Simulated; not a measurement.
# The substitutional impurity Ta_Hf in HfO2 (P2_1/c) at charge −1, part 2 of 2

How does the lattice of HfO2 (P2_1/c) respond to Ta_Hf at charge −1, and which states lie at the filling edge? The model is a cell of 96 host atoms with 1 Hf taken out and 1 Ta put in.

Plane-wave PAW DFT, r2SCAN; relaxation and single points of a defect supercell at fixed charge in a uniform background.

So far: The structure; Relaxation, r2SCAN.

**3. Single point on the relaxed structure**

Level of this step: plane-wave PAW DFT, r2SCAN; single point of a charged defect supercell on the structure relaxed with r2SCAN; PAW set soft_1.

Defect states can disperse in a cell of this size, so the energy is taken again at a 2×2×2 shifted mesh, on the relaxed structure. This run also reports how far each state near the gap is spread, and the spin density at the nuclei.

The sampling is now a 2×2×2 shifted mesh.

qm1_M2.point/input.yaml reads:

```yaml
crystal:
  checkpoint: "../qm1_M2.relax.run"
  host: checkpoint
total_charge: -1
basis:
  ecutwfc: 500
  xc_grid: 2
hamiltonian:
  xc: r2scan
  pseudopotentials: { kind: paw, paw: { folder: soft_1 } }
kpoints:
  mp_grid: { grid: [2, 2, 2], shift: [0.5, 0.5, 0.5] }
magnetization:
  spin_polarized: true
  initial_magnetization: 2
  spin_locking: { lock_magnetization: hard }
scf:
  occupations: { method: fermi_dirac, width: 0.01 }
  max_iter: 100
output:
  forces: true
  eigenvalues: true
  charged_corrections:
    epsilon: [[5.04, 0.0, 0.14], [0.0, 5.07, 0.0], [0.14, 0.0, 4.75]]
    static_epsilon: [[20.65, 0.0, 1.35], [0.0, 18.84, 0.0], [1.35, 0.0, 15.26]]
    defect_position: [0.638089, 0.520914, 0.604131]
  eigenstates: { localisation: true }
  populations: true
  efg: {}
checkpoint:
  read: "../qm1_M2.relax.run"
  write: "../qm1_M2.point.run"
  compress: false
  write_wavefunctions: false
  write_every: 100000
```

The run is started by

```bash
$ dft run input.yaml --threads 5 --pin off --max-ram 37683MiB --backend cuda --events-out ev --progress --plain --runs-dir out
```

Numbers of over 12 decimals in the logs are rounded to 6 here.

Output:

```text
[...]
crystal.checkpoint: the structure is that of <dir>, a `relax` run, at its step 8: its result, under r2scan at a charge of -1 e; 96 atoms read, 0 with a starting moment; crystal.structure_sha256 for this input is
Hf, Ta: output.efg is read without spin–orbit coupling, which moves field gradients at and beside such atoms by some per cent and up to a factor of two; PAW files take it under magnetization.noncollinear and magnetization.spin_orbit
[...]
concurrent solve slots: 4 of 5 are kept, ahead of what memory takes: no pass of the eigensolver takes more rounds on 4
[...]
GPU FFT provider: cuFFT
GPU libraries: cuBLAS 13.8.2, cuFFT 12.4.0, cuSOLVER 12.3.4
Crystal: 96 atoms, lattice volume = 1107.655 Å³
Basis set: ecut = 500 eV, 28081 PW (Γ), exchange–correlation on 150×160×160 points (8 copies of the dense FFT grid, shifted against one another)
Bands: 724, of which v1, the nominal top of the filled ones, is band 602 counted from 1 (601 counted from 0)
Symmetry: 1 space group operations
[...]
k-points: 4 of 8 (time reversal used)
[...]
Stability of the state it starts from, as read at its close in the collinear treatment: not read, because the mixer in use, unlike msr1, does not test its closes by its own steps (another_mixer); its run was given moments
Starting moments: Σ|m| = 2 μB on 96 of 96 sites; this step starts from the density that it was given
[...]
GPU buffer pool allocated for 480000 grid points (all kernels)
[...]
SCF iter   6: F=-534260.253904 eV  HF=-534260.253904 eV  |F-HF|=1.30e-8  |Δ(HF+E_count)|=   7.44e-8  Δρ=1.52e-6 (↑1.52e-6 ↓1.46e-6)  dr2=8.98e-8  dr2_τ=1.24e-9  dr2_m=4.45e-10  M=2.000 μB ∫|m|=2.096 μB  ethr=8.31e-12  ⟨swp⟩=4.0  Hψ=18376  notcnv=0
SCF 1 converged in 6 iterations: F = -534260.253904 eV  dr2 = 8.98e-8
[...]
some or all of what a close reads of its open shells is tried by no SCF: some or all of their fillings by name were not asked, since the model of its bands would take too long in so large a cell. [...]
this state was not tested for a lower state beside it, because the mixer in use, unlike msr1, does not test its closes by its own steps (another_mixer; see scf.mixing.algorithm and scf.lower_state_search)
SCF converged after 6 iterations
Magnetization: 2.0000 μB (603.0000 up, 601.0000 down)
Absolute magnetization: 2.1094 μB (∫|ρ↑−ρ↓|, with the PAW one-centre terms)
[...]
Per-site moments (μB) at R_I (Å): [(0.000915656, 0.843344), (0.00398486, 0.842456), (0.000392388, 0.839229), [... 93 left out ...]
Free energy (F): -534260.253904 eV
[...]
Internal energy: -534260.253904 eV  (E = F + TS)
E sigma→0 (E₀):  -534260.253904 eV
Fermi energy:    16.918767 (↑ 16.945232, ↓ 14.837637) eV
[...]
--- Forces (eV/Å), atoms counted from 1 ---
  atom   1  Hf     0.00039767    -0.00232175    -0.00498547
  atom   2  Hf     0.00390212     0.00526305     0.00137085
  [... 19 atoms left out ...]
  atom  22  O      0.00254368    -0.00222584     0.00261636
  [... 30 atoms left out ...]
  atom  53  O     -0.00746261     0.01023500     0.00323688
  [... 14 atoms left out ...]
  atom  68  O      0.00587688     0.00718972    -0.00654362
  [... 15 atoms left out ...]
  atom  84  O      0.00119339     0.01373432    -0.01624887
  atom  85  Hf     0.00459968     0.00122220     0.00167719
  [... 2 atoms left out ...]
  atom  88  Ta     0.01566329    -0.01627804     0.01081007
  [... 1 atom left out ...]
  atom  90  O     -0.00996004    -0.00679332    -0.00528199
  atom  91  O     -0.01195612    -0.00537451     0.00781412
  [... 1 atom left out ...]
  atom  93  O     -0.00819178    -0.00161252    -0.00251735
  [... 3 atoms left out ...]
  max |Σ_I F_I| component: 1.60e-3 eV/Å
--- PAW observables at the nuclei: V_zz in 10²¹ V/m², potentials from the cell's mean, atoms counted from 1 ---
  [... 2 lines on atoms farther from the defect left out ...]
  atom   2  Hf V_zz =   +11.833112   η = 0.2513   by run symmetry: allowed
            electrostatic potential = -14185.028024 V   contact ρ = 8672076.402804 e/Å³   contact ρ_s (e/Å³): all electrons +0.180992, valence +0.169602
  [... 38 lines on atoms farther from the defect left out ...]
  atom  22  O  V_zz =    +1.833133   η = 0.9091   by run symmetry: allowed
[...]
atom  53  O  V_zz =    +1.917808   η = 0.5534   by run symmetry: allowed
[...]
atom  68  O  V_zz =    +1.570618   η = 0.1905   by run symmetry: allowed
[...]
atom  84  O  V_zz =    -1.735127   η = 0.2581   by run symmetry: allowed
[...]
atom  85  Hf V_zz =    +9.931017   η = 0.5965   by run symmetry: allowed
[...]
atom  88  Ta V_zz =   -11.783001   η = 0.7493   by run symmetry: allowed
[...]
atom  90  O  V_zz =    -0.713901   η = 0.4063   by run symmetry: allowed
[...]
atom  91  O  V_zz =    +1.601648   η = 0.4984   by run symmetry: allowed
[...]
atom  93  O  V_zz =    +2.604696   η = 0.5669   by run symmetry: allowed
[...]
F Makov-Payne    = n/a  (the rows are of the electrons' constant alone; dft place-levels tells what screens the charge)
[...]
--- Band table (eV; the first three rows and the last of 8) ---
[...]
[... further k-points left out ...]
--- Löwdin populations: 96 sites ---
  site symbol       q [e]    m [muB]
     0     Hf     24.5044     0.0026
     1     Hf     24.5080     0.0152
  [... 19 atoms left out ...]
    21      O      6.6873     0.0048
  [... 30 atoms left out ...]
    52      O      6.7168     0.0076
  [... 14 atoms left out ...]
    67      O      6.7146     0.0166
  [... 15 atoms left out ...]
    83      O      6.6790     0.0018
    84     Hf     24.5228     0.0404
  [... 2 atoms left out ...]
    87     Ta     11.6918     1.4400
  [... 1 atom left out ...]
    89      O      6.7136     0.0155
    90      O      6.7131     0.0141
  [... 1 atom left out ...]
    92      O      6.6700     0.0129
  [... 3 atoms left out ...]
  spilling = 0.002755 (of n_electrons = 1204.000000)
```

Elapsed: 42 s, on 1 × NVIDIA H100 80GB HBM3 with 5 threads of AMD EPYC 7R13 (Zen 3), shared host; peak memory 5.3 GiB; 2.9 min of CPU time.

Under r2SCAN at a 2×2×2 shifted mesh the largest force component on this structure is 0.02 eV/Å.

States next to the filling edge at the first k-point, on the run's own zero (eigenstates.tsv). The participation number counts the atoms that a state is spread over, of 96; bands count from 0.

| spin | band | energy (eV) | occupation | participation | largest share on | share |
| --- | --- | --- | --- | --- | --- | --- |
| down | 595 | 12.075 | 1.00 | 41.9 | O21 | 0.05 |
| down | 596 | 12.089 | 1.00 | 41.5 | O93 | 0.06 |
| down | 597 | 12.163 | 1.00 | 64.8 | O36 | 0.02 |
| down | 598 | 12.205 | 1.00 | 42.1 | O57 | 0.04 |
| down | 599 | 12.405 | 1.00 | 33.8 | O21 | 0.05 |
| down | 600 | 12.436 | 1.00 | 35.8 | O93 | 0.05 |
| down | 601 | 17.307 | 0.00 | 67.3 | Hf52 | 0.03 |
| down | 602 | 17.360 | 0.00 | 70.7 | Ta88 | 0.03 |
| down | 603 | 17.472 | 0.00 | 68.7 | Hf62 | 0.03 |
| down | 604 | 17.630 | 0.00 | 60.3 | Hf62 | 0.04 |
| down | 605 | 17.662 | 0.00 | 59.1 | Hf28 | 0.04 |
| up | 597 | 12.156 | 1.00 | 65.5 | O47 | 0.02 |
| up | 598 | 12.197 | 1.00 | 42.6 | O57 | 0.04 |
| up | 599 | 12.396 | 1.00 | 36.5 | O22 | 0.04 |
| up | 600 | 12.427 | 1.00 | 39.5 | O22 | 0.04 |
| up | 601 | 16.491 | 1.00 | 3.6 | Ta88 | 0.51 |
| up | 602 | 16.603 | 1.00 | 3.6 | Ta88 | 0.52 |
| up | 603 | 17.322 | 0.00 | 55.3 | Hf52 | 0.04 |
| up | 604 | 17.426 | 0.00 | 56.5 | Hf64 | 0.04 |
| up | 605 | 17.517 | 0.00 | 59.5 | Hf27 | 0.04 |
| up | 606 | 17.634 | 0.00 | 54.3 | Hf62 | 0.04 |
| up | 607 | 17.672 | 0.00 | 49.7 | Hf3 | 0.05 |

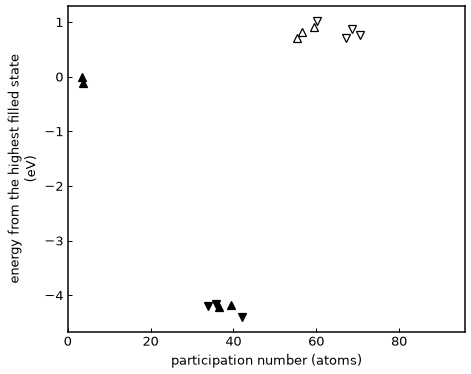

States next to the filling edge at the first k-point: energy against spread. Filled marks are occupied, open marks empty; triangles up and down are the spins.

Under r2SCAN at the first k-point of a 2×2×2 shifted mesh, the highest filled state is spin up, spread over 4 of 96 atoms, and the lowest empty one, 0.70 eV above it, is spin down, spread over 67 of 96 atoms.

Löwdin populations of the atoms near the centre, and their excess over far atoms of the same element, which can also hold differences between inequivalent host sites (the log counts sites from 0):

| atom | distance from the centre (Å) | electrons | excess |
| --- | --- | --- | --- |
| Ta88 | 0.06 | 11.692 | - |
| O22 | 2.03 | 6.687 | -0.021 |
| O93 | 2.07 | 6.670 | -0.039 |
| O84 | 2.11 | 6.679 | -0.030 |
| O68 | 2.18 | 6.715 | 0.006 |
| O53 | 2.25 | 6.717 | 0.008 |
| O91 | 2.26 | 6.713 | 0.004 |
| O90 | 2.27 | 6.714 | 0.005 |

The largest moments in the atoms' spheres: Ta88 0.66, O68 0.03, O90 0.02, O91 0.02, O93 0.02, Hf87 0.02 μB.

Isotropic hyperfine couplings from the contact spin densities (Fermi contact term with core polarisation, no dipolar part), the largest:

| atom | isotope | distance from the centre (Å) | contact spin density (e/Å³) | A (MHz) |
| --- | --- | --- | --- | --- |
| Ta88 | 181Ta | 0.06 | -8.18 | -328.4 |
| Hf50 | 177Hf | 3.46 | 0.473 | 6.4 |
| Hf85 | 177Hf | 3.37 | 0.326 | 4.4 |
| Hf61 | 177Hf | 4.01 | 0.295 | 4.0 |
| Hf2 | 177Hf | 3.29 | 0.181 | 2.4 |
| Hf15 | 177Hf | 3.89 | 0.176 | 2.4 |
| Hf39 | 177Hf | 3.90 | -0.175 | -2.4 |
| O90 | 17O | 2.27 | 0.0502 | -2.3 |
| Hf73 | 177Hf | 3.41 | -0.165 | -2.2 |
| O91 | 17O | 2.26 | 0.0434 | -1.9 |

From the caveats of place-levels on the r2SCAN run of this state at a 2×2×2 shifted mesh, each cut to its opening words:

- charge −1 (2 μB): flagged: stability check not made

**4. Summary of results**

| Item | Value |
| --- | --- |
| charge | −1 |
| total moment | 2.00 μB, locked in the input |
| energy gained in the first finished relaxation of this state as set up | 2.27 eV, from the randomly displaced start |
| largest displacement from the ideal sites | 0.11 Å |
| neighbours of Ta88 | O 2.09, O 2.10, O 2.11, O 2.19, O 2.20, O 2.23, O 2.25 Å |
| correction by place-levels, image charge and alignment (r2SCAN) | 0.15 eV |
| move of Ta88 off its site | 0.06 Å |
| highest filled state at the first k-point | spin up, spread over 4 of 96 atoms |
| lowest empty state at the first k-point | 0.70 eV above it, spin down, spread over 67 of 96 atoms |
| largest contact hyperfine coupling | -328 MHz (181Ta, Ta88) |

In words: At charge −1 the cell relaxes by 2.27 eV from its start (a figure that depends in part on that start) in its first finished relaxation; after the last one (r2SCAN) atoms stand up to 0.11 Å from the ideal sites; at the first k-point the highest filled state is spread over 4 of 96 atoms and the lowest empty one lies 0.70 eV above it. place-levels (r2SCAN) holds charge −1 at 2 μB (lowest) and 0 μB (0.35 eV over the lowest), and puts (0/−1) at 4.34 eV above the valence top, with a gap of 4.60 eV. The energy fell by 2.265 eV from the randomly displaced start; against the sites as typed, O91 ends farthest off, by 0.11 Å, once the mean shift is taken out. Against a neutral run at the same places, place-levels reads the difference in charge as narrow (1.24 Å where it is widest against the cell, wide from 1.79 Å); the carrier so read can be that of either run. Limits: r2SCAN makes the gap too small and tends to spread out bound carriers; spin–orbit coupling, which can matter with heavy atoms, is left out.

[Logs are printed without paths, hosts, clocks, repeated set-up lines and the standing remarks that a program may print on its own settings, such as how far it seeks lower states.]

[Hosts, paths, dates, database ids (printed as entryN), source tags and the programs' standing remarks are cut or masked in the printed files.]

[A defect's name tells the site on which it was built; relaxed atoms can leave that site.]

[For some hosts the program warned that the k-mesh of the response run may be too coarse for force constants and the static dielectric constant; such warnings are not shown here.]
